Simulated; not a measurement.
# AlH₃Cl (doublet): SPW92, PBE, r2SCAN over a scan of the distance Al1–H4 along a hydrogen transfer, cc-pVDZ

How well do these functionals follow the top wave-function level for AlH₃Cl (doublet) over a scan of the distance Al1–H4 along a hydrogen transfer?

Method: cc-pVDZ, all electrons in the functionals; program: unnamed code, Gaussian basis.

The runs, in order: SPW92, PBE, r2SCAN, at 1.475 Å; 1.586 Å; 1.704 Å; 1.822 Å; 1.940 Å; 2.059 Å; 2.177 Å; 2.295 Å; 2.413 Å.

13 further runs of the same task are left out: 9 for a known fault of the program, 1 for a mislabelled method, 1 that didn't finish, 2 set aside as unsound or not needed.

## 1. The geometry

The geometry derives from fragments relaxed apart (PBE0/def2-TZVP) and kept rigid, so it is no stationary point. A hydrogen atom is moved between rigid fragments.

5 atoms, charge 0, spin multiplicity 2.

Atoms are counted from 1 here; the program's logs count them from 0.

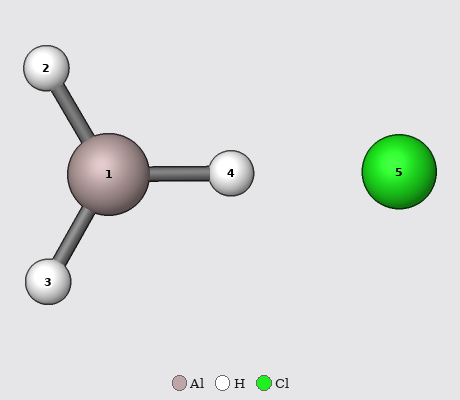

The structure; aluminium light grey, hydrogen white, chlorine green; atoms are numbered from 1 in the order of the file.

No dispersion term is added.

The geometry shown and the zero of energy belong to the point 1.586 Å. The yardstick, UCCSDT(Q), and other wave-function levels (R restricted, U unrestricted, valence and pair active spaces) come from earlier runs.

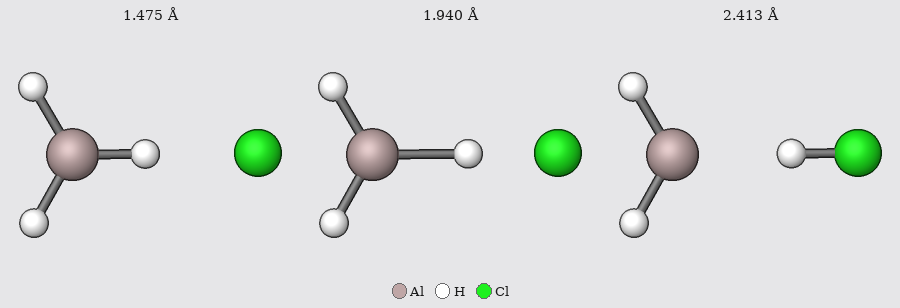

Three points of the scan; sticks are drawn by distance.

## 2. SPW92, 1.475 Å

The input, in.yaml:

```yaml
crystal:
  periodic: [false, false, false]
  atoms:
    - {symbol: Al, position_ang: [-2.036377, 0.000000, 0.000000]}
    - {symbol: H, position_ang: [-2.829301, 1.373384, 0.000000]}
    - {symbol: H, position_ang: [-2.829301, -1.373384, 0.000000]}
    - {symbol: H, position_ang: [-0.561377, 0.000000, 0.000000]}
    - {symbol: Cl, position_ang: [1.726623, 0.000000, 0.000000]}
basis:
  gaussian: {orbitals: cc-pVDZ}
magnetization: {spin_polarized: true, initial_magnetization: 1}
hamiltonian: {xc: {name: SPW92}}
```

The run is started by

```console
$ dft run in.yaml --threads 1 --pin off --events-out ev --progress --plain --max-ram 2393MiB
```

What it wrote, shortened:

```text
Functional definition: SPW92
  name "SPW92"
  cite "Dirac, Proc. Camb. Phil. Soc. 26, 376 (1930) doi:10.1017/S0305004100016108"
  cite "Slater, Phys. Rev. 81, 385 (1951) doi:10.1103/PhysRev.81.385"
  cite "Perdew & Wang, Phys. Rev. B 45, 13244 (1992) doi:10.1103/PhysRevB.45.13244"
[...]
502 factors; integrals over basis functions are off by at most 1.1e-3 eV
[...]
mean field -19095.15102602 eV, -701.7338570478 hartree, gradient 1.0e-5 eV, S^2 0.750842; 11 other end points of the search recorded, 0 dependent functions left out
reference -19095.15106279 eV, -701.7338583992 hartree; 17, 16 occupied and 34, 35 virtual orbitals, 502 factors
Total energy: -19095.15106279 eV, -701.7338583992 hartree
```

It took 4.7 s on 1 thread of Arm Neoverse N1, shared host.

From the report: ⟨S²⟩ of the determinant 0.751 (pure doublet: 0.75).

## 3. SPW92, 1.586 Å

The input, in.yaml:

```yaml
crystal:
  periodic: [false, false, false]
  atoms:
    - {symbol: Al, position_ang: [-2.038084, 0.000000, 0.000000]}
    - {symbol: H, position_ang: [-2.831008, 1.373384, 0.000000]}
    - {symbol: H, position_ang: [-2.831008, -1.373384, 0.000000]}
    - {symbol: H, position_ang: [-0.452237, 0.000000, 0.000000]}
    - {symbol: Cl, position_ang: [1.724916, 0.000000, 0.000000]}
basis:
  gaussian: {orbitals: cc-pVDZ}
magnetization: {spin_polarized: true, initial_magnetization: 1}
hamiltonian: {xc: {name: SPW92}}
```

Same command.

What it wrote, shortened:

```text
Functional definition: SPW92
  name "SPW92"
  cite "Dirac, Proc. Camb. Phil. Soc. 26, 376 (1930) doi:10.1017/S0305004100016108"
  cite "Slater, Phys. Rev. 81, 385 (1951) doi:10.1103/PhysRev.81.385"
  cite "Perdew & Wang, Phys. Rev. B 45, 13244 (1992) doi:10.1103/PhysRevB.45.13244"
[...]
502 factors; integrals over basis functions are off by at most 1.2e-3 eV
[...]
mean field -19095.40879273 eV, -701.7433297997 hartree, gradient 4.2e-6 eV, S^2 0.750821; 7 other end points of the search recorded, 0 dependent functions left out
reference -19095.40882943 eV, -701.7433311485 hartree; 17, 16 occupied and 34, 35 virtual orbitals, 502 factors
Total energy: -19095.40882943 eV, -701.7433311485 hartree
```

Run time: 3.5 s. Hardware: 1 thread of Arm Neoverse N1, shared host.

From the report: ⟨S²⟩ of the determinant 0.751 (pure doublet: 0.75).

## 4. SPW92, 1.704 Å

The input, in.yaml:

```yaml
crystal:
  periodic: [false, false, false]
  atoms:
    - {symbol: Al, position_ang: [-2.039903, 0.000000, 0.000000]}
    - {symbol: H, position_ang: [-2.832827, 1.373384, 0.000000]}
    - {symbol: H, position_ang: [-2.832827, -1.373384, 0.000000]}
    - {symbol: H, position_ang: [-0.335903, 0.000000, 0.000000]}
    - {symbol: Cl, position_ang: [1.723097, 0.000000, 0.000000]}
basis:
  gaussian: {orbitals: cc-pVDZ}
magnetization: {spin_polarized: true, initial_magnetization: 1}
hamiltonian: {xc: {name: SPW92}}
```

Launched as before.

What it wrote, shortened:

```text
Functional definition: SPW92
  name "SPW92"
  cite "Dirac, Proc. Camb. Phil. Soc. 26, 376 (1930) doi:10.1017/S0305004100016108"
  cite "Slater, Phys. Rev. 81, 385 (1951) doi:10.1103/PhysRev.81.385"
  cite "Perdew & Wang, Phys. Rev. B 45, 13244 (1992) doi:10.1103/PhysRevB.45.13244"
[...]
502 factors; integrals over basis functions are off by at most 1.8e-3 eV
[...]
mean field -19095.54328009 eV, -701.7482721192 hartree, gradient 1.3e-5 eV, S^2 0.750790; 7 other end points of the search recorded, 0 dependent functions left out
reference -19095.54331673 eV, -701.7482734658 hartree; 17, 16 occupied and 34, 35 virtual orbitals, 502 factors
Total energy: -19095.54331673 eV, -701.7482734658 hartree
```

Run time: 3.3 s. Hardware: 1 thread of Arm Neoverse N1, shared host.

From the report: ⟨S²⟩ of the determinant 0.751 (pure doublet: 0.75).

From 1.586 Å: -13.0 kJ/mol.

## 5. SPW92, 1.822 Å

The input, in.yaml:

```yaml
crystal:
  periodic: [false, false, false]
  atoms:
    - {symbol: Al, position_ang: [-2.041720, 0.000000, 0.000000]}
    - {symbol: H, position_ang: [-2.834644, 1.373384, 0.000000]}
    - {symbol: H, position_ang: [-2.834644, -1.373384, 0.000000]}
    - {symbol: H, position_ang: [-0.219720, 0.000000, 0.000000]}
    - {symbol: Cl, position_ang: [1.721280, 0.000000, 0.000000]}
basis:
  gaussian: {orbitals: cc-pVDZ}
magnetization: {spin_polarized: true, initial_magnetization: 1}
hamiltonian: {xc: {name: SPW92}}
```

Same command.

What it wrote, shortened:

```text
Functional definition: SPW92
  name "SPW92"
  cite "Dirac, Proc. Camb. Phil. Soc. 26, 376 (1930) doi:10.1017/S0305004100016108"
  cite "Slater, Phys. Rev. 81, 385 (1951) doi:10.1103/PhysRev.81.385"
  cite "Perdew & Wang, Phys. Rev. B 45, 13244 (1992) doi:10.1103/PhysRevB.45.13244"
[...]
504 factors; integrals over basis functions are off by at most 2.3e-3 eV
[...]
mean field -19095.61063286 eV, -701.7507472878 hartree, gradient 2.4e-5 eV, S^2 0.750767; 6 other end points of the search recorded, 0 dependent functions left out
reference -19095.61066947 eV, -701.7507486331 hartree; 17, 16 occupied and 34, 35 virtual orbitals, 504 factors
Total energy: -19095.61066947 eV, -701.7507486331 hartree
```

Wall time 3.2 s (1 thread of Arm Neoverse N1, shared host).

From the report: ⟨S²⟩ of the determinant 0.751 (pure doublet: 0.75).

From 1.586 Å: -19.5 kJ/mol.

## 6. SPW92, 1.940 Å

The input, in.yaml:

```yaml
crystal:
  periodic: [false, false, false]
  atoms:
    - {symbol: Al, position_ang: [-2.043537, 0.000000, 0.000000]}
    - {symbol: H, position_ang: [-2.836461, 1.373384, 0.000000]}
    - {symbol: H, position_ang: [-2.836461, -1.373384, 0.000000]}
    - {symbol: H, position_ang: [-0.103537, 0.000000, 0.000000]}
    - {symbol: Cl, position_ang: [1.719463, 0.000000, 0.000000]}
basis:
  gaussian: {orbitals: cc-pVDZ}
magnetization: {spin_polarized: true, initial_magnetization: 1}
hamiltonian: {xc: {name: SPW92}}
```

Launched as before.

What it wrote, shortened:

```text
Functional definition: SPW92
  name "SPW92"
  cite "Dirac, Proc. Camb. Phil. Soc. 26, 376 (1930) doi:10.1017/S0305004100016108"
  cite "Slater, Phys. Rev. 81, 385 (1951) doi:10.1103/PhysRev.81.385"
  cite "Perdew & Wang, Phys. Rev. B 45, 13244 (1992) doi:10.1103/PhysRevB.45.13244"
[...]
504 factors; integrals over basis functions are off by at most 2.2e-3 eV
[...]
mean field -19095.67194073 eV, -701.7530003106 hartree, gradient 2.5e-5 eV, S^2 0.750756; 6 other end points of the search recorded, 0 dependent functions left out
reference -19095.67197735 eV, -701.7530016561 hartree; 17, 16 occupied and 34, 35 virtual orbitals, 504 factors
Total energy: -19095.67197735 eV, -701.7530016561 hartree
```

Wall time 3.1 s (1 thread of Arm Neoverse N1, shared host).

From the report: ⟨S²⟩ of the determinant 0.751 (pure doublet: 0.75).

From 1.586 Å: -25.4 kJ/mol.

## 7. SPW92, 2.059 Å

The input, in.yaml:

```yaml
crystal:
  periodic: [false, false, false]
  atoms:
    - {symbol: Al, position_ang: [-2.045370, 0.000000, 0.000000]}
    - {symbol: H, position_ang: [-2.838293, 1.373384, 0.000000]}
    - {symbol: H, position_ang: [-2.838293, -1.373384, 0.000000]}
    - {symbol: H, position_ang: [0.013630, 0.000000, 0.000000]}
    - {symbol: Cl, position_ang: [1.717630, 0.000000, 0.000000]}
basis:
  gaussian: {orbitals: cc-pVDZ}
magnetization: {spin_polarized: true, initial_magnetization: 1}
hamiltonian: {xc: {name: SPW92}}
```

Same command.

What it wrote, shortened:

```text
Functional definition: SPW92
  name "SPW92"
  cite "Dirac, Proc. Camb. Phil. Soc. 26, 376 (1930) doi:10.1017/S0305004100016108"
  cite "Slater, Phys. Rev. 81, 385 (1951) doi:10.1103/PhysRev.81.385"
  cite "Perdew & Wang, Phys. Rev. B 45, 13244 (1992) doi:10.1103/PhysRevB.45.13244"
[...]
506 factors; integrals over basis functions are off by at most 1.6e-3 eV
[...]
mean field -19095.76952269 eV, -701.7565863814 hartree, gradient 5.2e-5 eV, S^2 0.750720; 6 other end points of the search recorded, 0 dependent functions left out
reference -19095.76955936 eV, -701.7565877289 hartree; 17, 16 occupied and 34, 35 virtual orbitals, 506 factors
Total energy: -19095.76955936 eV, -701.7565877289 hartree
```

Run time: 3.2 s. Hardware: 1 thread of Arm Neoverse N1, shared host.

From the report: ⟨S²⟩ of the determinant 0.751 (pure doublet: 0.75).

From 1.586 Å: -34.8 kJ/mol.

## 8. SPW92, 2.177 Å

The input, in.yaml:

```yaml
crystal:
  periodic: [false, false, false]
  atoms:
    - {symbol: Al, position_ang: [-2.047187, 0.000000, 0.000000]}
    - {symbol: H, position_ang: [-2.840110, 1.373384, 0.000000]}
    - {symbol: H, position_ang: [-2.840110, -1.373384, 0.000000]}
    - {symbol: H, position_ang: [0.129813, 0.000000, 0.000000]}
    - {symbol: Cl, position_ang: [1.715813, 0.000000, 0.000000]}
basis:
  gaussian: {orbitals: cc-pVDZ}
magnetization: {spin_polarized: true, initial_magnetization: 1}
hamiltonian: {xc: {name: SPW92}}
```

The command is unchanged.

What it wrote, shortened:

```text
Functional definition: SPW92
  name "SPW92"
  cite "Dirac, Proc. Camb. Phil. Soc. 26, 376 (1930) doi:10.1017/S0305004100016108"
  cite "Slater, Phys. Rev. 81, 385 (1951) doi:10.1103/PhysRev.81.385"
  cite "Perdew & Wang, Phys. Rev. B 45, 13244 (1992) doi:10.1103/PhysRevB.45.13244"
[...]
506 factors; integrals over basis functions are off by at most 1.1e-3 eV
[...]
mean field -19095.91155337 eV, -701.7618059125 hartree, gradient 8.5e-5 eV, S^2 0.750665; 6 other end points of the search recorded, 0 dependent functions left out
reference -19095.91159013 eV, -701.7618072634 hartree; 17, 16 occupied and 34, 35 virtual orbitals, 506 factors
Total energy: -19095.91159013 eV, -701.7618072634 hartree
```

Wall time 3.1 s (1 thread of Arm Neoverse N1, shared host).

From the report: ⟨S²⟩ of the determinant 0.751 (pure doublet: 0.75).

From 1.586 Å: -48.5 kJ/mol.

## 9. SPW92, 2.295 Å

The input, in.yaml:

```yaml
crystal:
  periodic: [false, false, false]
  atoms:
    - {symbol: Al, position_ang: [-2.049004, 0.000000, 0.000000]}
    - {symbol: H, position_ang: [-2.841927, 1.373384, 0.000000]}
    - {symbol: H, position_ang: [-2.841927, -1.373384, 0.000000]}
    - {symbol: H, position_ang: [0.245996, 0.000000, 0.000000]}
    - {symbol: Cl, position_ang: [1.713996, 0.000000, 0.000000]}
basis:
  gaussian: {orbitals: cc-pVDZ}
magnetization: {spin_polarized: true, initial_magnetization: 1}
hamiltonian: {xc: {name: SPW92}}
```

The command is unchanged.

What it wrote, shortened:

```text
Functional definition: SPW92
  name "SPW92"
  cite "Dirac, Proc. Camb. Phil. Soc. 26, 376 (1930) doi:10.1017/S0305004100016108"
  cite "Slater, Phys. Rev. 81, 385 (1951) doi:10.1103/PhysRev.81.385"
  cite "Perdew & Wang, Phys. Rev. B 45, 13244 (1992) doi:10.1103/PhysRevB.45.13244"
[...]
504 factors; integrals over basis functions are off by at most 1.3e-3 eV
[...]
mean field -19096.06316699 eV, -701.7673776102 hartree, gradient 6.5e-6 eV, S^2 0.750636; 0 other end points of the search recorded, 0 dependent functions left out
reference -19096.06320389 eV, -701.7673789663 hartree; 17, 16 occupied and 34, 35 virtual orbitals, 504 factors
Total energy: -19096.06320389 eV, -701.7673789663 hartree
```

It took 1.2 s on 1 thread of Arm Neoverse N1, shared host.

From the report: ⟨S²⟩ of the determinant 0.751 (pure doublet: 0.75).

From 1.586 Å: -63.1 kJ/mol.

## 10. SPW92, 2.413 Å

The input, in.yaml:

```yaml
crystal:
  periodic: [false, false, false]
  atoms:
    - {symbol: Al, position_ang: [-2.050821, 0.000000, 0.000000]}
    - {symbol: H, position_ang: [-2.843744, 1.373384, 0.000000]}
    - {symbol: H, position_ang: [-2.843744, -1.373384, 0.000000]}
    - {symbol: H, position_ang: [0.362179, 0.000000, 0.000000]}
    - {symbol: Cl, position_ang: [1.712179, 0.000000, 0.000000]}
basis:
  gaussian: {orbitals: cc-pVDZ}
magnetization: {spin_polarized: true, initial_magnetization: 1}
hamiltonian: {xc: {name: SPW92}}
```

Same command.

What it wrote, shortened:

```text
Functional definition: SPW92
  name "SPW92"
  cite "Dirac, Proc. Camb. Phil. Soc. 26, 376 (1930) doi:10.1017/S0305004100016108"
  cite "Slater, Phys. Rev. 81, 385 (1951) doi:10.1103/PhysRev.81.385"
  cite "Perdew & Wang, Phys. Rev. B 45, 13244 (1992) doi:10.1103/PhysRevB.45.13244"
[...]
506 factors; integrals over basis functions are off by at most 1.0e-3 eV
[...]
mean field -19096.13057750 eV, -701.7698549011 hartree, gradient 1.7e-5 eV, S^2 0.750633; 0 other end points of the search recorded, 0 dependent functions left out
reference -19096.13061459 eV, -701.7698562641 hartree; 17, 16 occupied and 34, 35 virtual orbitals, 506 factors
Total energy: -19096.13061459 eV, -701.7698562641 hartree
```

It took 1.2 s on 1 thread of Arm Neoverse N1, shared host.

From the report: ⟨S²⟩ of the determinant 0.751 (pure doublet: 0.75).

From 1.586 Å: -69.6 kJ/mol.

## 11. PBE, 1.475 Å

The input, in.yaml:

```yaml
crystal:
  periodic: [false, false, false]
  atoms:
    - {symbol: Al, position_ang: [-2.036377, 0.000000, 0.000000]}
    - {symbol: H, position_ang: [-2.829301, 1.373384, 0.000000]}
    - {symbol: H, position_ang: [-2.829301, -1.373384, 0.000000]}
    - {symbol: H, position_ang: [-0.561377, 0.000000, 0.000000]}
    - {symbol: Cl, position_ang: [1.726623, 0.000000, 0.000000]}
basis:
  gaussian: {orbitals: cc-pVDZ}
magnetization: {spin_polarized: true, initial_magnetization: 1}
hamiltonian: {xc: {name: PBE}}
output: {orbitals: {seedname: orbitals}}
```

Same command.

What it wrote, shortened:

```text
Functional definition: PBE
  name "PBE"
  cite "Perdew, Burke & Ernzerhof, Phys. Rev. Lett. 77, 3865 (1996) doi:10.1103/PhysRevLett.77.3865"
  parent pbe
[...]
502 factors; integrals over basis functions are off by at most 1.1e-3 eV
[...]
mean field -19156.72624461 eV, -703.9967045940 hartree, gradient 1.8e-5 eV, S^2 0.751397; 11 other end points of the search recorded, 0 dependent functions left out
reference -19156.72628399 eV, -703.9967060411 hartree; 17, 16 occupied and 34, 35 virtual orbitals, 502 factors
Total energy: -19156.72628399 eV, -703.9967060411 hartree
```

Run time: 11 s. Hardware: 1 thread of Arm Neoverse N1, shared host.

From the report: ⟨S²⟩ of the determinant 0.751 (pure doublet: 0.75).

(Part 1 of 3 ends here.)
